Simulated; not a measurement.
# AlFH4N2: one molecule under many settings

Aim: run AlFH4N2 under a spread of inputs, and see what each costs and gives.

The runs use an electronic-structure code, Gaussian basis; the settings change from run to run.

1 further run of the same task is left out (it didn't finish).

## (1) The molecule

An earlier PBE0-D4 in a triple-zeta def2 set relaxation fixed the geometry.

8 atoms, charge 0, spin multiplicity 1.

Atoms are counted from 1 here; the program's logs count them from 0.

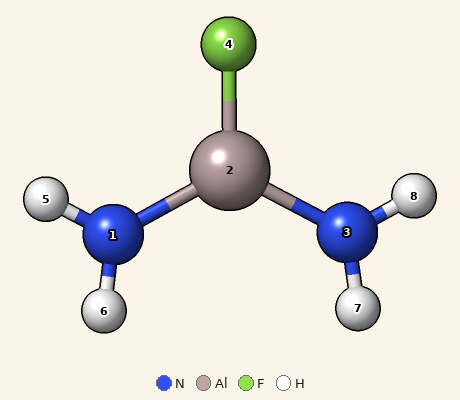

The geometry (nitrogen blue, aluminium light grey, fluorine green, hydrogen white); atoms are numbered from 1 in the order of the file.

Coordinates:

```xyz
8
AlFH4N2
N    -0.6541    1.3971   -0.2727
Al   -0.1908   -0.2920   -0.4260
N     0.8866   -1.1166    0.6924
F    -0.8033   -1.1544   -1.6943
H    -1.2704    1.8701   -0.9120
H    -0.3501    2.0248    0.4519
H     1.3220   -0.7031    1.4991
H     1.1524   -2.0831    0.6058
```

## (2) MP2/pcseg-2

Set apart from the defaults: multiplicity 3, restricted open-shell orbitals.

Contents of in.yaml:

```yaml
crystal:
  periodic: [false, false, false]
  atoms:
    - {symbol: N, position_ang: [-0.654113, 1.397129, -0.272688]}
    - {symbol: Al, position_ang: [-0.190843, -0.292047, -0.425976]}
    - {symbol: N, position_ang: [0.886554, -1.116582, 0.692410]}
    - {symbol: F, position_ang: [-0.803342, -1.154408, -1.694316]}
    - {symbol: H, position_ang: [-1.270390, 1.870085, -0.912042]}
    - {symbol: H, position_ang: [-0.350080, 2.024759, 0.451867]}
    - {symbol: H, position_ang: [1.322014, -0.703079, 1.499086]}
    - {symbol: H, position_ang: [1.152400, -2.083058, 0.605760]}
basis:
  gaussian: {orbitals: pcseg-2}
magnetization: {spin_polarized: false, initial_magnetization: 2}
hamiltonian: {xc: {name: HF}}
correlation: {method: mp2}
output: {forces: true}
```

Run with:

```bash
dft run in.yaml --threads 2 --pin off --events-out ev --progress --plain --max-ram 32768MiB --backend cpu
```

The log of the run:

```text
Functional definition: HF
  name "HF"
  cite "Fock, Z. Phys. 61, 126 (1930) doi:10.1007/BF01340294"
  parent pbe
  exchange = exact_x
  correlation = 0
1083 factors; integrals over basis functions are off by at most 9.9e-4 eV
mean field evaluation 1: about -12311.7790 eV, gradient 4.5e1 eV
mean field evaluation 2: about -12311.7901 eV, gradient 4.5e1 eV
mean field evaluation 4: about -12316.0046 eV, gradient 3.0e0 eV
mean field evaluation 8: about -12316.0607 eV, gradient 2.2e-1 eV
mean field evaluation 16: about -12317.3988 eV, gradient 6.0e-1 eV
mean field evaluation 32: about -12315.4239 eV, gradient 5.1e0 eV
mean field evaluation 64: about -12317.2965 eV, gradient 2.7e0 eV
mean field evaluation 96: about -12310.4757 eV, gradient 5.6e0 eV
mean field evaluation 128: about -12316.0599 eV, gradient 3.2e-2 eV
mean field -12317.40398213 eV, -452.6562473069 hartree, gradient 1.9e-6 eV, S^2 2.000000; 16 other end points of the search recorded, 0 dependent functions left out
mean field evaluation 160: about -12316.5531 eV, gradient 9.3e-2 eV
mean field evaluation 192: about -12317.5536 eV, gradient 3.9e-1 eV
8 core orbitals not correlated: weight in the atoms' cores, before any rotation towards them, 1.000 or more for the frozen orbitals, at most 0.000 for the correlated occupied ones
reference -12317.40398213 eV, -452.6562473069 hartree; 13, 11 occupied and 159, 161 virtual orbitals, 1083 factors
second order -19.38519191 eV of doubles, -0.09263682 eV of singles
the calculation of the forces begins
mean field evaluation 224: about -12317.3910 eV, gradient 1.2e-1 eV
Total energy: -12336.88181086 eV, -453.3720443101 hartree
Atom 0 at    -0.654113     1.397129    -0.272688 Å, force    -0.647257     2.144011     0.111458 eV/Å
Atom 1 at    -0.190843    -0.292047    -0.425976 Å, force     1.094338    -3.979957    -0.357199 eV/Å
Atom 2 at     0.886554    -1.116582     0.692410 Å, force     0.038829     0.108237     0.105771 eV/Å
Atom 3 at    -0.803342    -1.154408    -1.694316 Å, force    -0.094656     0.039991    -0.113626 eV/Å
Atom 4 at    -1.270390     1.870085    -0.912042 Å, force    -0.986589     0.762746    -1.020828 eV/Å
Atom 5 at    -0.350080     2.024759     0.451867 Å, force     0.541630     1.011599     1.240247 eV/Å
Atom 6 at     1.322014    -0.703079     1.499086 Å, force     0.016135     0.035864     0.039736 eV/Å
Atom 7 at     1.152400    -2.083058     0.605760 Å, force     0.037570    -0.122491    -0.005559 eV/Å
Dipole moment:     0.115012     0.321760     0.314048 e Å
```

Wall time 85 s (2 threads, shared host); peak memory 0.84 GiB.

Largest force 4.143 eV/Å, dipole 2.23 D.

## (3) SVWN5/cc-pVDZ

This run has multiplicity 3, atoms shaken by 0.08 Å, relativity set to none.

Contents of in.yaml:

```yaml
crystal:
  periodic: [false, false, false]
  atoms:
    - {symbol: N, position_ang: [-0.672889, 1.472911, -0.399693]}
    - {symbol: Al, position_ang: [-0.276362, -0.365551, -0.325375]}
    - {symbol: N, position_ang: [1.159743, -1.066634, 0.618756]}
    - {symbol: F, position_ang: [-0.769155, -1.162612, -1.779005]}
    - {symbol: H, position_ang: [-1.230191, 1.797381, -0.983734]}
    - {symbol: H, position_ang: [-0.353357, 1.933732, 0.519128]}
    - {symbol: H, position_ang: [1.231114, -0.769845, 1.622835]}
    - {symbol: H, position_ang: [1.195216, -2.067607, 0.531805]}
basis:
  gaussian: {orbitals: cc-pVDZ}
magnetization: {spin_polarized: true, initial_magnetization: 2}
hamiltonian: {xc: {name: SVWN5}, pseudopotentials: {relativity: none}}
```

Launched as before.

The log of the run:

```text
Functional definition: SVWN5
  name "SVWN5"
  cite "Dirac, Proc. Camb. Phil. Soc. 26, 376 (1930) doi:10.1017/S0305004100016108"
  cite "Slater, Phys. Rev. 81, 385 (1951) doi:10.1103/PhysRev.81.385"
  cite "Vosko, Wilk & Nusair, Can. J. Phys. 58, 1200 (1980) doi:10.1139/p80-159"
  exchange = slater_x
  correlation = vwn5_c
1017 factors; their error is unknown
mean field evaluation 1: about -12272.4589 eV, gradient 5.8e1 eV
mean field evaluation 2: about -12201.7631 eV, gradient 1.1e2 eV
mean field evaluation 4: about -12280.4616 eV, gradient 3.3e1 eV
mean field evaluation 8: about -12286.0940 eV, gradient 8.9e0 eV
mean field evaluation 16: about -12286.6514 eV, gradient 8.8e-4 eV
mean field evaluation 32: about -12286.2981 eV, gradient 2.6e-2 eV
mean field -12286.65139909 eV, -451.5261107252 hartree, gradient 2.7e-5 eV, S^2 2.002874; 3 other end points of the search recorded, 0 dependent functions left out
reference -12286.65143840 eV, -451.5261121697 hartree; 21, 19 occupied and 59, 61 virtual orbitals, 1017 factors
Total energy: -12286.65143840 eV, -451.5261121697 hartree
```

Run time: 3.1 s. Hardware: 2 threads, shared host.

⟨S²⟩ 2.003.

## (4) BLYP/def2-TZVPD

Options: unrestricted orbitals, relativity set to scalar.

Contents of in.yaml:

```yaml
crystal:
  periodic: [false, false, false]
  atoms:
    - {symbol: N, position_ang: [-0.654113, 1.397129, -0.272688]}
    - {symbol: Al, position_ang: [-0.190843, -0.292047, -0.425976]}
    - {symbol: N, position_ang: [0.886554, -1.116582, 0.692410]}
    - {symbol: F, position_ang: [-0.803342, -1.154408, -1.694316]}
    - {symbol: H, position_ang: [-1.270390, 1.870085, -0.912042]}
    - {symbol: H, position_ang: [-0.350080, 2.024759, 0.451867]}
    - {symbol: H, position_ang: [1.322014, -0.703079, 1.499086]}
    - {symbol: H, position_ang: [1.152400, -2.083058, 0.605760]}
basis:
  gaussian: {orbitals: def2-TZVPD}
magnetization: {spin_polarized: true, initial_magnetization: 0}
hamiltonian: {xc: {name: BLYP}, pseudopotentials: {relativity: scalar}}
output: {forces: true}
```

Launched as before.

The log of the run:

```text
Functional definition: BLYP
  name "BLYP"
  cite "Becke, Phys. Rev. A 38, 3098 (1988) doi:10.1103/PhysRevA.38.3098"
  cite "Lee, Yang & Parr, Phys. Rev. B 37, 785 (1988) doi:10.1103/PhysRevB.37.785"
  parameter beta = 0.0042
  parameter a = 0.04918
  parameter b = 0.132
  parameter c = 0.2533
  parameter d = 0.349
  exchange = b88_x(beta = beta)
  correlation = lyp_c(a = a, b = b, c = c, d = d)
1023 factors; their error is unknown
mean field evaluation 1: about -12355.3745 eV, gradient 8.3e1 eV
mean field evaluation 2: about -12254.5111 eV, gradient 1.4e2 eV
mean field evaluation 4: about -12379.4278 eV, gradient 1.1e1 eV
mean field evaluation 8: about -12379.7639 eV, gradient 1.6e-1 eV
mean field evaluation 16: about -12379.7518 eV, gradient 4.4e-4 eV
mean field -12379.75179790 eV, -454.9474872756 hartree, gradient 7.4e-6 eV, S^2 0.000000; 0 other end points of the search recorded, 0 dependent functions left out
the calculation of the forces begins
reference -12379.75217080 eV, -454.9475009794 hartree; 20, 20 occupied and 173, 173 virtual orbitals, 1023 factors
Total energy: -12379.75217080 eV, -454.9475009794 hartree
Relativity: scalar
Atom 0 at    -0.654113     1.397129    -0.272688 Å, force     0.020028    -0.054302     0.002275 eV/Å
Atom 1 at    -0.190843    -0.292047    -0.425976 Å, force     0.080249     0.112972     0.166095 eV/Å
Atom 2 at     0.886554    -1.116582     0.692410 Å, force    -0.034254     0.034268    -0.031694 eV/Å
Atom 3 at    -0.803342    -1.154408    -1.694316 Å, force    -0.240353    -0.338399    -0.497703 eV/Å
Atom 4 at    -1.270390     1.870085    -0.912042 Å, force    -0.239872     0.212374    -0.235318 eV/Å
Atom 5 at    -0.350080     2.024759     0.451867 Å, force     0.103695     0.274760     0.275937 eV/Å
Atom 6 at     1.322014    -0.703079     1.499086 Å, force     0.188432     0.136535     0.328975 eV/Å
Atom 7 at     1.152400    -2.083058     0.605760 Å, force     0.122075    -0.378207    -0.008567 eV/Å
Dipole moment:     0.177608     0.250026     0.367694 e Å
```

It took 9 s on 2 threads, shared host.

Largest force 0.648 eV/Å, dipole 2.30 D, ⟨S²⟩ 0.000.

## (5) rPW86-PBE/cc-pVTZ

Set apart from the defaults: high accuracy, the search for lower states set to light.

Edit in.yaml of step 4 so:

```diff
@@ -12,5 +12,5 @@
 basis:
-  gaussian: {orbitals: def2-TZVPD}
-magnetization: {spin_polarized: true, initial_magnetization: 0}
-hamiltonian: {xc: {name: BLYP}, pseudopotentials: {relativity: scalar}}
-output: {forces: true}
+  gaussian: {orbitals: cc-pVTZ}
+hamiltonian: {xc: {name: rPW86-PBE}}
+accuracy: high
+scf: {lower_state_search: light}
```

The command is unchanged.

The log of the run:

```text
Functional definition: rPW86-PBE
  name "rPW86-PBE"
  cite "Murray, Lee & Langreth, J. Chem. Theory Comput. 5, 2754 (2009) doi:10.1021/ct900365q"
  cite "Perdew, Burke & Ernzerhof, Phys. Rev. Lett. 77, 3865 (1996) doi:10.1103/PhysRevLett.77.3865"
  parent pbe
  exchange = rpw86_x
  correlation = pbe_c
3153 factors; integrals over basis functions are off by at most 1.7e-8 eV
mean field evaluation 1: about -12360.2705 eV, gradient 1.2e2 eV
mean field evaluation 2: about -12274.0897 eV, gradient 1.9e2 eV
mean field evaluation 4: about -12382.4179 eV, gradient 3.0e1 eV
mean field evaluation 8: about -12383.6626 eV, gradient 2.4e-1 eV
mean field evaluation 16: about -12383.6627 eV, gradient 5.0e-6 eV
mean field -12383.66274328 eV, -455.0912118675 hartree, gradient 4.8e-8 eV, S^2 0.000000; 0 other end points of the search recorded, 0 dependent functions left out
reference -12383.66275756 eV, -455.0912123922 hartree; 20, 20 occupied and 160, 160 virtual orbitals, 3153 factors
Total energy: -12383.66275756 eV, -455.0912123922 hartree
```

Wall time 23 s (2 threads, shared host); peak memory 0.83 GiB.

## (6) B3LYP5/6-31G*

Options: density fitting with def2-universal-jkfit, the search for lower states set to full.

Edit in.yaml of step 5 so:

```diff
@@ -12,5 +12,5 @@
 basis:
-  gaussian: {orbitals: cc-pVTZ}
-hamiltonian: {xc: {name: rPW86-PBE}}
-accuracy: high
-scf: {lower_state_search: light}
+  gaussian: {orbitals: "6-31G*", fitting: {mean_field: def2-universal-jkfit}}
+hamiltonian: {xc: {name: B3LYP5}}
+scf: {lower_state_search: full}
+output: {forces: true}
```

The command is unchanged.

The log of the run:

```text
Functional definition: B3LYP5
  name "B3LYP5"
  cite "Stephens, Devlin, Chabalowski & Frisch, J. Phys. Chem. 98, 11623 (1994) doi:10.1021/j100096a001"
  cite "Becke, Phys. Rev. A 38, 3098 (1988) doi:10.1103/PhysRevA.38.3098"
  cite "Lee, Yang & Parr, Phys. Rev. B 37, 785 (1988) doi:10.1103/PhysRevB.37.785"
  cite "Vosko, Wilk & Nusair, Can. J. Phys. 58, 1200 (1980) doi:10.1139/p80-159"
  parameter a0 = 0.2
  parameter ax = 0.72
  parameter ac = 0.81
  exchange = (1 - a0 - ax)*slater_x + ax*b88_x + a0*exact_x
  correlation = (1 - ac)*vwn5_c + ac*lyp_c
431 factors; integrals over basis functions are off by at most 3.8e-2 eV
mean field evaluation 1: about -12344.6609 eV, gradient 8.7e1 eV
mean field evaluation 2: about -12344.6601 eV, gradient 8.7e1 eV
mean field evaluation 4: about -12358.6377 eV, gradient 6.2e0 eV
mean field evaluation 8: about -12358.7368 eV, gradient 1.2e-1 eV
mean field evaluation 16: about -12339.3119 eV, gradient 5.8e1 eV
mean field -12358.73679176 eV, -454.1752000443 hartree, gradient 2.3e-5 eV, S^2 0.000000; 0 other end points of the search recorded, 0 dependent functions left out
the calculation of the forces begins
reference -12358.73702321 eV, -454.1752085501 hartree; 20, 20 occupied and 52, 52 virtual orbitals, 431 factors
Total energy: -12358.73702321 eV, -454.1752085501 hartree
Atom 0 at    -0.654113     1.397129    -0.272688 Å, force    -0.018766     0.098786     0.020635 eV/Å
Atom 1 at    -0.190843    -0.292047    -0.425976 Å, force    -0.054683    -0.077001    -0.113315 eV/Å
Atom 2 at     0.886554    -1.116582     0.692410 Å, force     0.063633    -0.035636     0.072278 eV/Å
Atom 3 at    -0.803342    -1.154408    -1.694316 Å, force    -0.105728    -0.148857    -0.218929 eV/Å
Atom 4 at    -1.270390     1.870085    -0.912042 Å, force    -0.164065     0.130287    -0.168051 eV/Å
Atom 5 at    -0.350080     2.024759     0.451867 Å, force     0.081400     0.180208     0.199752 eV/Å
Atom 6 at     1.322014    -0.703079     1.499086 Å, force     0.124572     0.109788     0.226762 eV/Å
Atom 7 at     1.152400    -2.083058     0.605760 Å, force     0.073639    -0.257577    -0.019132 eV/Å
Dipole moment:     0.184649     0.259930     0.382250 e Å
```

It took 2.5 s on 2 threads, shared host.

Largest force 0.285 eV/Å, dipole 2.39 D.

[end of part 1 of 2]
